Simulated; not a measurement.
# Zone-centre vibrations of KCl

KCl, cubic, space group Pm3̄m (No. 221), with a = 3.636 Å. Zone-centre modes computed with LDA by linear response, at the computed lattice constants. Each line is drawn with a width of 4 cm⁻¹, chosen for the plot; the lines are those of transverse modes, and the longitudinal ones of polar modes lie higher.

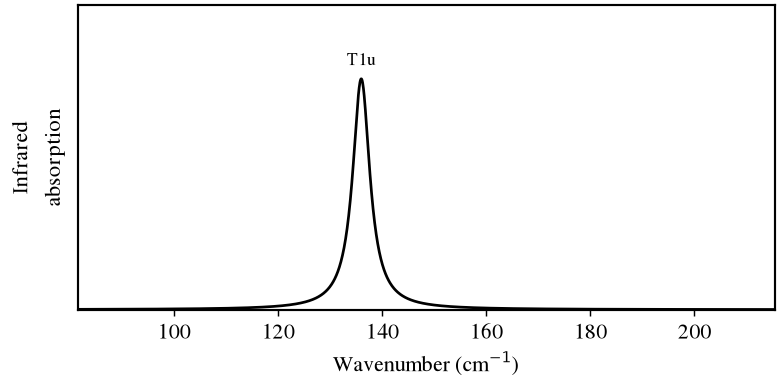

With two atoms in the primitive cell there are 3 optical modes. The two transverse ones lie at 136.0 cm⁻¹; the longitudinal one is lifted by its electric field. The vibrations raise the dielectric constant from 2.82 (electrons alone) to 6.98. By the Lyddane–Sachs–Teller relation the longitudinal partner of the single infrared mode then lies at 214 cm⁻¹.

KCl normally takes another structure (Fm3̄m).

Measured cost: 8.2 s on 2 threads of Arm Neoverse V1, shared host (DFPT phonons, LDA, KCl, 2 atoms, k-mesh 6×6×6, cutoff 420 eV).
